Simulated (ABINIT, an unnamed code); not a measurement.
## YbP: vibrational entropy S against temperature, fitted and tested on a withheld row

System: YbP, 1 Yb and 1 P in the cell, space group Fm-3m. Cell as run: a = 3.877, b = 3.877, c = 3.877 Å, angles 60.0, 60.0, 60.0°, 2 atoms.

Method: DFT PBEsol, scalar-relativistic, plane waves, PseudoDojo norm-conserving, 4f in core pseudopotentials (the lanthanide files made for PBE) (ABINIT 10.8.3). Settings shared by all rows: cutoff 19 Ha, 8×8×8 k-mesh, nonlocal form Legendre, Gaussian occupations, smearing width 0.01 Ha, 4×4×4 q-mesh, DOS mesh 14×14×14. The base run prints -3.5 GPa, mostly the error of a finite basis; the relaxation, with a smoothed and higher cutoff, had brought the cell to rest. An error of this size shows a cutoff that is short for these files. These are harmonic frequencies at zero temperature: anharmonic shifts and linewidths and thermal expansion are left out. Spin-orbit coupling is left out, which can matter for the heavy elements here. The cutoff lies under the value recommended for these files.

Harmonic thermodynamic functions per atom, summed over the density of states scaled to three modes an atom; melting is ignored.

Results; the value marked ? is withheld:

| temperature (K) | vibrational entropy S (J/mol-atom/K) |
| --- | --- |
| 0 | 0.00 |
| 50 | 3.20 |
| 100 | 10.30 |
| 200 | 22.60 |
| 300 | 31.52 |
| 400 | ? |
| 500 | 43.60 |
| 600 | 48.03 |
| 700 | 51.81 |
| 800 | 55.09 |
| 900 | 58.00 |
| 1000 | 60.60 |

**Question.** What vibrational entropy S should the row at temperature = 400 K hold? Fit a suitable law to the other rows.

**Law.** At high temperature the harmonic entropy is S = 3R [ln(T/θ₀) + 1] + b/T², with kθ₀ the geometric mean of ħω, so S − 3R ln T is a straight line in 1/T² (3R = 24.943 J/(mol K), T in K). Only rows from 300 K up are used. In symbols, S − 3R ln T = c0 + c1 (10⁴/T²), with vibrational entropy S in J/mol-atom/K.

**Fit.** Least squares on 7 rows: the means are 0.0338953 for 10⁴/T² and -111.474 for S − 3R ln T; the sums about the means are Sxx = 0.00758787 and Sxy = 0.0710974. So c1 = Sxy/Sxx = 9.3699 and c0 = -111.474 − c1 × 0.0338953 = -111.791.

| temperature (K) | 10⁴/T² | S − 3R ln T | computed | fit | computed − fit |
| --- | --- | --- | --- | --- | --- |
| 300 | 0.11111 | -110.7517 | 31.52 | 31.522 | -0.002 |
| 500 | 0.04 | -111.4135 | 43.60 | 43.597 | 0.003 |
| 600 | 0.027778 | -111.5312 | 48.03 | 48.030 | 0.000 |
| 700 | 0.020408 | -111.5962 | 51.81 | 51.806 | 0.004 |
| 800 | 0.015625 | -111.6469 | 55.09 | 55.092 | -0.002 |
| 900 | 0.012346 | -111.6749 | 58.00 | 58.000 | 0.000 |
| 1000 | 0.01 | -111.7029 | 60.60 | 60.606 | -0.006 |

The intercept is 3R (1 − ln θ₀), so θ₀ = exp(1 − c0/3R) = 240 K, or 167 cm⁻¹.

**Prediction.** At temperature = 400 K, 10⁴/T² = 0.0625, the fit gives S − 3R ln T = -111.2054, so the law predicts 38.242 J/mol-atom/K. The computed value is 38.25 J/mol-atom/K, 0.008 above the prediction (under 0.1 % of it). The row lies between fitted rows, so this is an interpolation.

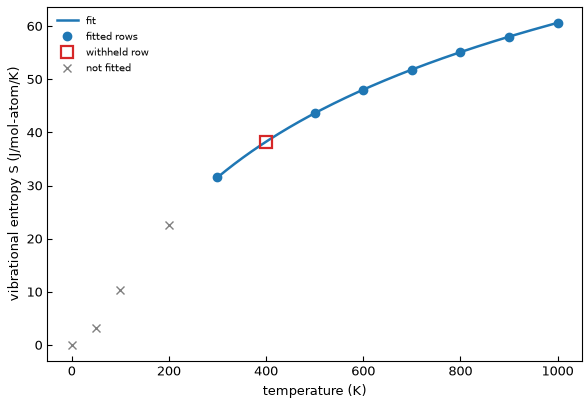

The rows, the fitted law and the withheld row.

Measured cost of this study's runs, whether or not they are used above (ABINIT, PBEsol, YbP, 2 atoms, k-mesh 8×8×8, cutoff 19 Ha), on shared hosts:

| run | q-mesh | hardware | wall time |
| --- | --- | --- | --- |
| single point | – | 8 MPI ranks of Intel Xeon Platinum 8259CL at 2.50GHz (Skylake/Cascade Lake) | 6.7 s |
| phonons by linear response | 4×4×4 | 8 MPI ranks of Intel Xeon Platinum 8259CL at 2.50GHz (Skylake/Cascade Lake) | 21 min |
| phonon density of states | 4×4×4 | 1 thread of Intel Xeon Platinum 8259CL at 2.50GHz (Skylake/Cascade Lake) | 0.88 s |

Each time is that of one step. Some steps read the files of earlier runs, which need not all be listed here.

[Hosts, paths, dates, database ids (printed as entryN), source tags and the programs' standing remarks are cut or masked in the printed files.]
